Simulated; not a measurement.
# Effective band structure of Li₃Pb

Li₃Pb, tetragonal, space group I4/mmm (No. 139), with a = 4.671 Å and c = 6.689 Å. The primitive cell is four times as large as that of a simpler lattice with one atom a cell, if the elements that take turns on its sites are counted as one. Left: every level that holds over 1.5 % of a small-cell state at that k, drawn alike. Right: the same levels with an area in proportion to that share. Computed with LDA (a plane-wave cutoff of 420 eV and 10 × 10 × 10 k-points). Zero is the Fermi level. Labels are those of the small cell's zone, taken as ideal and cubic; the true cell departs from that a little, so points that a cubic lattice makes alike can differ here.

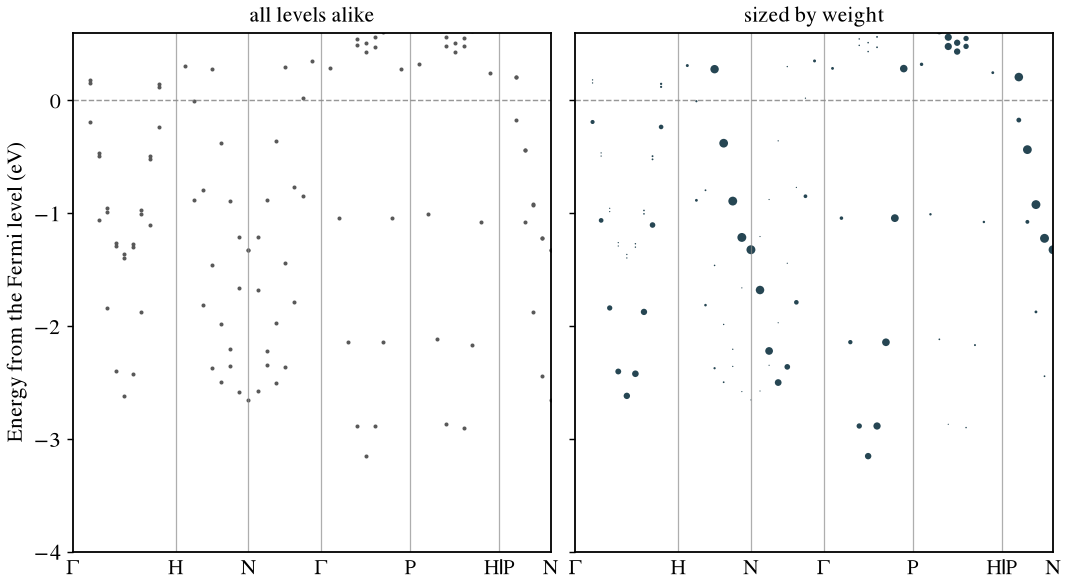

Levels that hold at least 0.8 of a state, those at one energy counted together, carry 44 % of the filled weight down to −4.0 eV, fragments under one half 36 %. Some bands run through, others break up into pieces. Deeper bands aren't counted, and may be mixed less or more.

**Why are some of the bands faint?** The true cell is four times as large, so four wave vectors of the small cell fold onto one, and the order mixes their states. A state's shares over them add up to one. A state that is faint here has its weight at the others.

Spin–orbit coupling is left out. It splits the 6p states of Pb by over 1 eV, so the real states there look different. The run says nothing on whether this crystal structure is the stable one.

Cost of the run (SCF, states at listed k-points, bands and DOS, LDA, Li3Pb, 4 atoms, k-mesh 10×10×10, cutoff 420 eV, dense mesh 14×14×14): 3.4 s of wall time on 4 threads of AMD EPYC 9R45 (Zen 5), shared host.
